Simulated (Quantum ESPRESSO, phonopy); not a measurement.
# RbCl: zero-point energy against volume, fitted and tested on a withheld row

The database entry behind the starting cell differs from later determinations by our own check (about 0.5 % short), so it need not match the best structure at ambient conditions.

System: RbCl, 1 Rb and 1 Cl in the cell, space group Fm-3m. From the study “Grüneisen parameters and expansion of RbCl (Fm-3m)”.

Method: DFT PBE+D3(BJ), scalar-relativistic, plane waves, GBRV ultrasoft pseudopotentials (Quantum ESPRESSO 7.5). Settings shared by all rows: cutoff 40 Ry. The supercell is 7.8 Å across at its narrowest and was not tested against a larger one: only its own wavevectors are exact, and acoustic branches between them, with the entropy at low temperature, can be off.

Computed values, one withheld:

| volume (Å³/atom) | zero-point energy (meV/atom) |
| --- | --- |
| 34.988 | 17.725 |
| 35.702 | ? |
| 36.416 | 16.580 |
| 37.13 | 16.040 |
| 37.844 | 15.520 |
| 38.737 | 14.890 |

Q: Fit the rows given and predict the zero-point energy at volume = 35.702 Å³/atom.

**Law.** The zero-point energy is half the sum of ħω, so with a mean Grüneisen parameter its logarithm is a straight line in u = ln(V/37.13). In symbols, ln E_zp = c0 + c1 u, with zero-point energy in meV/atom.

**Fit.** Least squares on 5 rows: the means are -0.003484 for u and 2.78022 for ln E_zp; the sums about the means are Sxx = 0.00600507 and Sxy = -0.0102704. So c1 = Sxy/Sxx = -1.7103 and c0 = 2.78022 − c1 × (-0.003484) = 2.77426.

| volume (Å³/atom) | u | ln E_zp | computed | fit | computed − fit |
| --- | --- | --- | --- | --- | --- |
| 34.988 | -0.05942 | 2.8750 | 17.725 | 17.7411 | -0.0161 |
| 36.416 | -0.019417 | 2.8082 | 16.580 | 16.5679 | 0.0121 |
| 37.13 | 0 | 2.7751 | 16.040 | 16.0268 | 0.0132 |
| 37.844 | 0.019047 | 2.7421 | 15.520 | 15.5131 | 0.0069 |
| 38.737 | 0.04237 | 2.7007 | 14.890 | 14.9065 | -0.0165 |

The slope gives a mean γ = −c1 = 1.71, weighted by frequency.

**Prediction.** At volume = 35.702 Å³/atom, u = -0.039219, the fit gives ln E_zp = 2.8413, so the law predicts 17.1387 meV/atom. The computed value is 17.140 meV/atom, 0.0013 above the prediction (under 0.1 % of it). The row lies between fitted rows, so this is an interpolation.

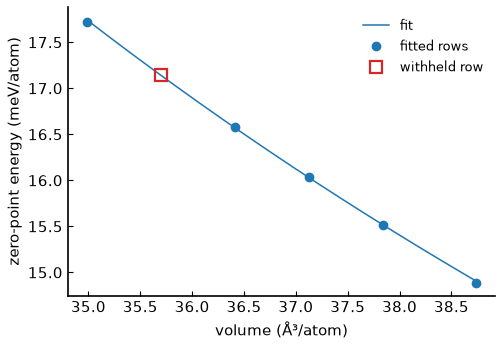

The rows, the fitted law and the withheld row.

Measured cost of this study's runs, whether or not they are used above (PBE+D3(BJ), RbCl, cutoff 40 Ry), on shared hosts:

| program | run | atoms | k-mesh | supercell | hardware | runs | wall time |
| --- | --- | --- | --- | --- | --- | --- | --- |
| Quantum ESPRESSO's pw.x | SCF | 2 | 6×6×6 | – | 4 MPI ranks of Arm Neoverse V1 | 7 | 3.5 to 4.6 s each |
| Quantum ESPRESSO's pw.x | cell relaxation | 2 | 6×6×6 | – | 4 MPI ranks of Arm Neoverse V1 | 1 | 24 s |
| Quantum ESPRESSO's d3hess.x | Hessian of the dispersion term | 2 | 6×6×6 | – | 1 thread of Arm Neoverse V1 | 5 | 1.5 to 1.6 s each |
| Quantum ESPRESSO's ph.x | phonons by linear response | 2 | 6×6×6 | – | 4 MPI ranks of Arm Neoverse V1 | 6 | 59 to 68 s each |
| Quantum ESPRESSO's pw.x | SCF | 16 in the unit cell | 2×2×2 | 2×2×2 | 2 MPI ranks of Arm Neoverse V1 | 6 | 2.6 to 2.8 min each |
| Quantum ESPRESSO's pw.x | SCF | 16 in the unit cell | 3×3×3 | 2×2×2 | 2 MPI ranks of Arm Neoverse V1 | 1 | 3.2 min |

Each time is that of one step. Some steps read the files of earlier runs, which need not all be listed here.

[Hosts, paths, dates, database ids (printed as entryN), source tags and the programs' standing remarks are cut or masked in the printed files.]

[A step with changed settings may run another functional than the one named; its input shows which.]
